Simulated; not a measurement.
# The self-interstitial F_i (6-fold void) in LiTaF6 (R-3) at charge +1, part 2 of 2

How does the lattice of LiTaF6 (R-3) respond to F_i (6-fold void) at charge +1, and which states lie at the filling edge? The model is a cell of 64 host atoms with 1 F put in.

Plane-wave PAW DFT, LDA; relaxation and single points of a defect supercell at fixed charge in a uniform background.

So far: Set-up; Geometry, LDA.

**2. Geometry, LDA (continued)**

Level of this step: plane-wave PAW DFT, LDA; relaxation of all atoms of a defect supercell at fixed charge in a uniform background.

Relaxation path:

```csv
step,energy less that of the first step (eV),largest force component (eV/Å)
1,0.0000,3.2190
2,-1.1918,1.3352
3,-1.5018,0.4623
4,-1.6435,0.4418
5,-1.8239,0.9593
6,-2.1116,1.2522
7,-2.4301,1.0740
8,-2.7009,0.6896
9,-2.7821,0.3220
10,-2.7105,0.7834
11,-2.8115,0.0702
12,-2.8144,0.0656
13,-2.8161,0.0541
14,-2.8168,0.0471
15,-2.8175,0.0334
16,-2.8180,0.0191
17,-2.8180,0.0190
```

Relaxation step 10 was tried and not accepted.

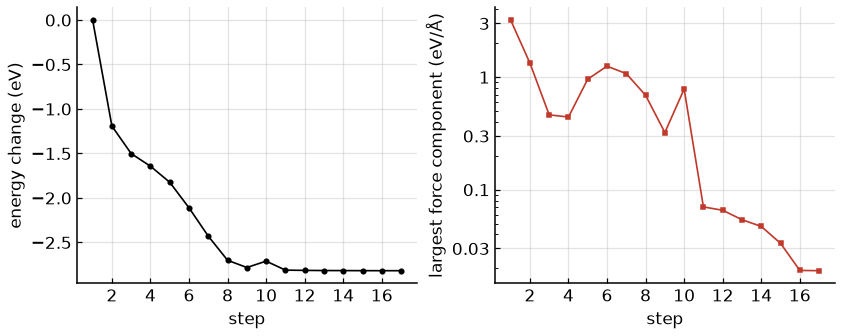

Energy and largest force along the relaxation.

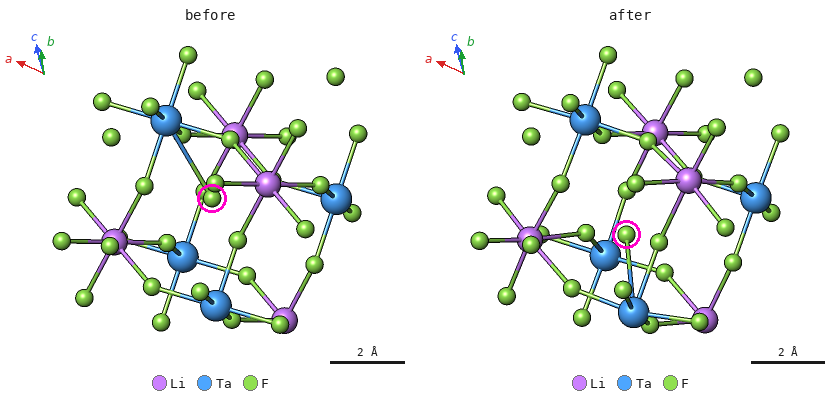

Before and after: the atoms that start within 5 Å of the centre. F65, which moves most, is ringed if it is among them. Bonds to atoms that aren't drawn are left out.

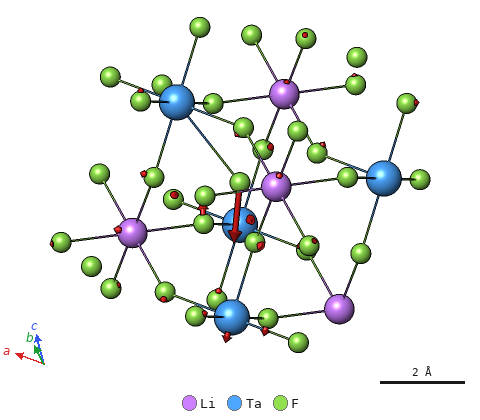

Displacements in the relaxation from the typed sites near the centre, exaggerated, the mean shift taken out; the longest in the cell stands for 1.02 Å. Bonds to atoms that aren't drawn are left out.

The atoms that moved most (Å, from the sites as typed, ahead of the random displacement, the mean shift of all atoms taken out):

```csv
atom,dx,dy,dz,length
F65,0.431,0.545,-0.749,1.022
F40,-0.026,-0.183,0.198,0.270
Ta50,0.087,0.160,-0.131,0.224
F44,-0.031,0.205,-0.081,0.223
Ta42,0.023,-0.194,-0.084,0.212
F5,0.054,0.148,-0.102,0.188
F23,0.047,-0.089,-0.128,0.162
F29,0.092,-0.117,-0.054,0.158
```

The largest force component ends at 0.0190 eV/Å, within the tolerance of 0.02 eV/Å. The energy fell by 2.82 eV, counted from the randomly displaced start.

Neighbours of F65 at the end:

```csv
atom,distance (Å)
F40,1.660
F23,1.700
F38,2.502
F36,2.531
F5,2.556
Li33,2.658
F14,2.717
F3,2.780
Ta50,2.828
```

Among the atoms that came to bonding distance: F23–F65 1.70 Å (from 2.08); F40–F65 1.66 Å (from 2.08).

**3. Single point on the relaxed structure**

The relaxed structure is kept and the sampling changed to a 2×2×2 shifted mesh. This run also reports how far each state near the gap is spread.

The sampling is now a 2×2×2 shifted mesh.

File qp1.point/input.yaml:

```yaml
crystal:
  checkpoint: "../qp1.relax_smeared.run"
  host: checkpoint
total_charge: 1
basis:
  ecutwfc: 420
  xc_grid: 2
hamiltonian:
  xc: lda
kpoints:
  mp_grid: { grid: [2, 2, 2], shift: [0.5, 0.5, 0.5] }
scf:
  occupations: { method: fermi_dirac, width: 0.01 }
  max_iter: 60
output:
  forces: true
  eigenvalues: true
  charged_corrections:
    epsilon: 2.33
    static_epsilon: [6.24, 6.24, 6.42]
    defect_position: [0.403011, 0.403011, 0.403011]
  eigenstates: { localisation: true }
  populations: true
  band_densities: [{ bands: [v1, v1] }, { bands: [c1, c1] }]
  write_density: true
  write_potential: true
  volumetric_format: npy
  elf: true
checkpoint:
  write: "../qp1.point.run"
  compress: false
  write_wavefunctions: false
  write_every: 100000
```

Run with:

```console
dft run input.yaml --threads 4 --pin off --max-ram 6594MiB --backend cpu --events-out ev --progress --plain --runs-dir out
```

Numbers of over 12 decimals in the logs are rounded to 6 here.

Output:

```text
[...]
crystal.checkpoint: the structure is that of <dir>, a `relax` run, at its step 17: its result, under lda at a charge of 1 e; 65 atoms read, 0 with a starting moment; no density is read with it (checkpoint.read); crystal.structure_sha256 for this input is
[...]
Crystal: 65 atoms, lattice volume = 779.824 Å³
Basis set: ecut = 420 eV, 15251 PW (Γ), exchange–correlation on 144×144×144 points (8 copies of the dense FFT grid, shifted against one another)
Bands: 300, of which v1, the nominal top of the filled ones, is band 235 counted from 1 (234 counted from 0)
Symmetry: 1 space group operations
[...]
k-points: 4 of 8 (time reversal used)
[...]
SCF iter   1: F=—  HF=-118039.949833 eV  |F-HF|=—  |Δ(HF+E_count)|=         —  Δρ=1.97e-2  dr2=2.98e0  ethr=1.77e-3  ⟨swp⟩=6.8  Hψ=4221  notcnv=0  defer=138
[...]
SCF iter  13: F=-118039.036098 eV  HF=-118039.036098 eV  |F-HF|=8.88e-9  |Δ(HF+E_count)|=   2.69e-8  Δρ=1.57e-6  dr2=1.59e-8  ethr=2.13e-11  ⟨swp⟩=8.0  Hψ=6276  notcnv=0
SCF 1 converged in 13 iterations: F = -118039.036098 eV  dr2 = 1.59e-8
[...]
SCF converged after 13 iterations
Free energy (F): -118039.036098 eV
[...]
Internal energy: -118039.036098 eV  (E = F + TS)
E sigma→0 (E₀):  -118039.036098 eV
Fermi energy:    1.838269 eV
[...]
--- Forces (eV/Å), atoms counted from 1 ---
  atom   1  Li     0.00041822    -0.00653250     0.00257866
  atom   2  Ta     0.00526624    -0.00621455     0.00179243
  [... 6 atoms left out ...]
  atom   9  Li    -0.00073375    -0.00485446    -0.00218066
  [... 3 atoms left out ...]
  atom  13  F      0.00458948    -0.00798716    -0.00331050
  atom  14  F      0.00141114    -0.00105407    -0.00032857
  [... 2 atoms left out ...]
  atom  17  Li    -0.00391578    -0.00036038     0.00459661
  [... 1 atom left out ...]
  atom  19  F     -0.00743271    -0.00128401     0.00044673
  [... 3 atoms left out ...]
  atom  23  F     -0.00446935    -0.04898415     0.00633941
  [... 12 atoms left out ...]
  atom  36  F      0.00346418     0.00545960     0.00462751
  [... 3 atoms left out ...]
  atom  40  F     -0.01081969     0.01847930     0.01383131
  [... 17 atoms left out ...]
  atom  58  Ta     0.00138780     0.00912365     0.01336601
  [... 6 atoms left out ...]
  atom  65  F     -0.00975141     0.01789883    -0.00554521
  max |Σ_I F_I| component: 2.07e-5 eV/Å
--- Charged-cell corrections in eV (Makov–Payne, q = +1.000 e, ε = 2.330 of the electrons, [6.240, 6.240, 6.420] with the ions) ---
[...]
E_corr1          = +0.968640  (monopole, q²α_M/2εL)
  F Makov-Payne    = n/a  (the rows are of the electrons' constant alone; dft place-levels tells what screens the charge)
[...]
--- Band table (eV) ---
[...]
[... further k-points left out ...]
--- Löwdin populations: 65 sites ---
  site symbol       q [e]
     0     Li      2.2710
     1     Ta     10.9465
  [... 6 atoms left out ...]
     8     Li      2.2718
  [... 3 atoms left out ...]
    12      F      7.4201
    13      F      7.4195
  [... 2 atoms left out ...]
    16     Li      2.2696
  [... 1 atom left out ...]
    18      F      7.4251
  [... 3 atoms left out ...]
    22      F      7.2118
  [... 12 atoms left out ...]
    35      F      7.4286
  [... 3 atoms left out ...]
    39      F      7.1909
  [... 17 atoms left out ...]
    57     Ta     10.9510
  [... 6 atoms left out ...]
    64      F      7.0020
  spilling = 0.003836 (of n_electrons = 470.000000)
--- Band densities, each state counted as filled ---
  window                                       electrons  max residual (eV)  cut levels
  bands: [v1, v1]                               2.000000             2.2e-9           0
  bands: [c1, c1]                               2.000000             1.7e-4           0
```

Wall time 87 s (4 threads of Arm Neoverse V2, shared host); peak memory 4 GiB.

Reading the cycles: dr2 is the Hartree energy of the density residual (eV), the measure of convergence; HF is the Harris–Foulkes estimate of the energy, which meets the free energy F at convergence.

Under LDA at a 2×2×2 shifted mesh the largest force component on this structure is 0.05 eV/Å.

From eigenstates.tsv, first k-point; energies on the run's zero. The participation number counts the atoms that a state is spread over, of 65; bands count from 0.

```csv
spin,band,energy (eV),occupation,participation,largest share on,share
both,229,0.796,2.00,29.8,F21,0.06
both,230,0.823,2.00,21.4,F46,0.09
both,231,0.838,2.00,25.3,F48,0.09
both,232,0.858,2.00,17.2,F7,0.11
both,233,0.864,2.00,26.1,F36,0.10
both,234,0.916,2.00,19.1,F21,0.10
both,235,2.777,0.00,3.1,F65,0.46
both,236,6.889,0.00,5.0,Ta42,0.34
both,237,6.915,0.00,4.7,Ta50,0.39
both,238,6.994,0.00,4.4,Ta50,0.42
both,239,7.007,0.00,4.2,Ta42,0.43
```

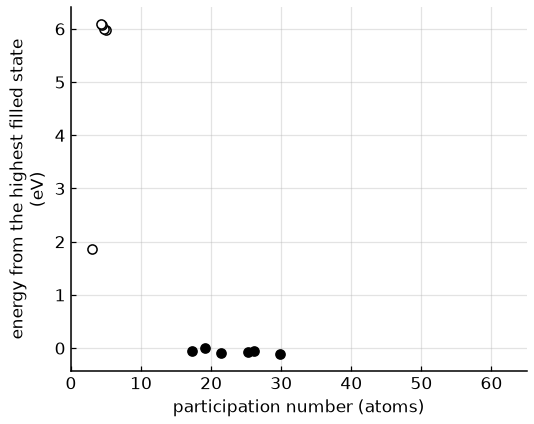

States next to the filling edge at the first k-point: energy against spread. Filled marks are occupied, open marks empty.

Under LDA at the first k-point of a 2×2×2 shifted mesh, the highest filled state is spread over 19 of 65 atoms, and the lowest empty one, 1.86 eV above it, is spread over 3 of 65 atoms.

Valence electrons by atom (Löwdin), nearest atoms first, with the excess over far atoms of the same element, which can also hold differences between inequivalent host sites (the log counts sites from 0):

```csv
atom,distance from the centre (Å),electrons,excess
F65,1.02,7.002,-0.414
F40,1.99,7.191,-0.225
F23,2.04,7.212,-0.205
F19,2.12,7.425,0.009
F13,2.13,7.420,0.004
F14,2.16,7.420,0.003
F36,2.28,7.429,0.012
Ta58,2.62,10.951,0.005
```

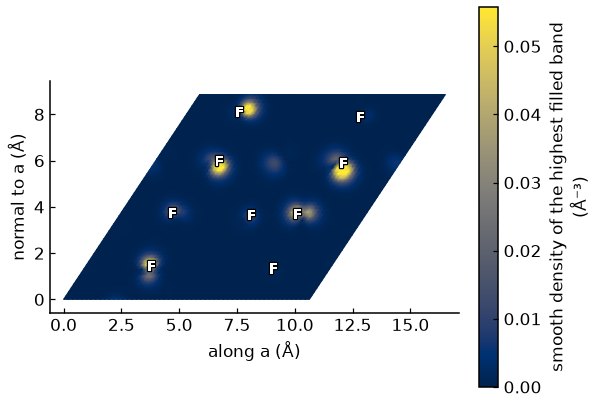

Smooth density of the highest filled band in the ac plane at fractional y = 0.403, through the centre, with atoms of F within 0.45 Å of it.

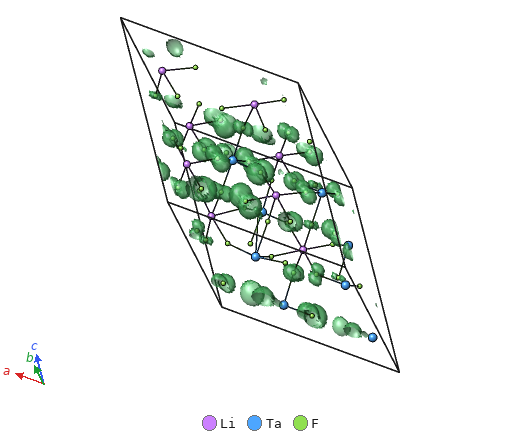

Surface of smooth density of the highest filled band = 0.016 Å⁻³, which holds about 70 % of the integral of its size. Bonds to atoms that aren't drawn are left out.

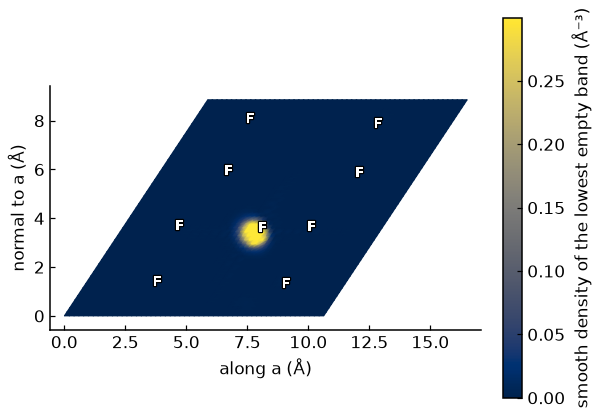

Smooth density of the lowest empty band in the ac plane at fractional y = 0.403, through the centre, with atoms of F within 0.45 Å of it.

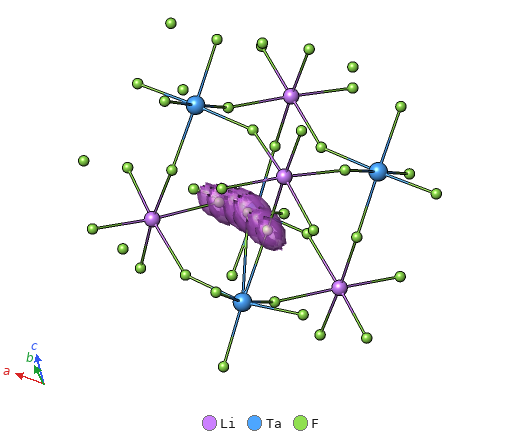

Surface of smooth density of the lowest empty band = 0.19 Å⁻³, which holds about 70 % of the integral of its size. Atoms within 5.5 Å of the centre are drawn. Bonds to atoms that aren't drawn are left out.

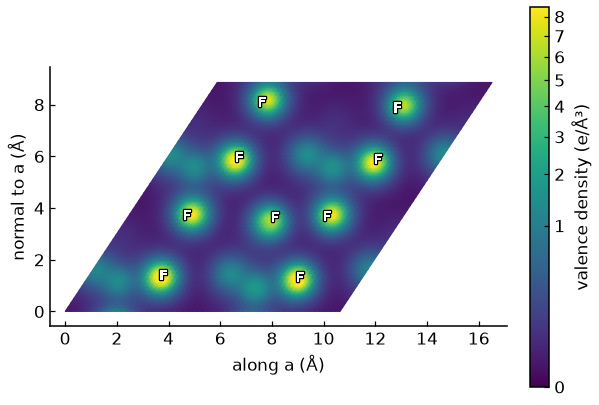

Valence density in the ac plane at fractional y = 0.403, through the centre, with atoms of F within 0.45 Å of it. It is the smooth field of the valence electrons, not physical close to the nuclei. The colour scale is stretched toward low values.

From the caveats of place-levels on the LDA run of this state at a 2×2×2 shifted mesh, each cut to its opening words:

- charge +1: how wide its charge is, is not read beside other atoms or cores, and a band state would take no correction
- charge +1: its alignment with the host at atomic sites is doubtful: the mean over the far sites moves by -0.3614 eV from their farther parts to their nearer, more than [...]

**4. What came out**

| Item | Value |
| --- | --- |
| charge | +1 |
| total moment | none, the run has no spin polarisation |
| energy gained in the first finished relaxation of this state as set up | 2.82 eV, from the start as set up |
| largest displacement from the places given at the start | 1.02 Å |
| neighbours of F65 | F 1.66, F 1.70, F 2.50, F 2.53, F 2.56, Li 2.66, F 2.72 Å |
| correction by place-levels, image charge and alignment (LDA) | 0.36 eV |
| highest filled state at the first k-point | spread over 19 of 65 atoms |
| lowest empty state at the first k-point | 1.86 eV above it, spread over 3 of 65 atoms |

**Reading.** At charge +1 the cell relaxes by 2.82 eV from its start (a figure that depends in part on that start) in its first finished relaxation; after the last one (LDA) atoms stand up to 1.02 Å from the places given at the start; at the first k-point the highest filled state is spread over 19 of 65 atoms and the lowest empty one lies 1.86 eV above it. place-levels (LDA) holds charge +1 at 0 μB, and puts (+1/0) at 0.63 eV above the valence top, with a gap of 6.56 eV. The energy fell by 2.818 eV from the randomly displaced start; against the sites as typed, F65 ends farthest off, by 1.02 Å, once the mean shift is taken out. F65 ends 1.02 Å from where it was put, so the defect's name tells the start alone. Fixed occupations did not converge here, and a width of 0.01 eV did. Keep in mind: LDA makes the gap too small and tends to spread out bound carriers; spin–orbit coupling, which can matter with heavy atoms, is left out.

[Logs are printed without paths, hosts, clocks, repeated set-up lines and the standing remarks that a program may print on its own settings, such as how far it seeks lower states.]

[Hosts, paths, dates, database ids (printed as entryN), source tags and the programs' standing remarks are cut or masked in the printed files.]

[A defect's name tells the site on which it was built; relaxed atoms can leave that site.]

[For some hosts the program warned that the k-mesh of the response run may be too coarse for force constants and the static dielectric constant; such warnings are not shown here.]
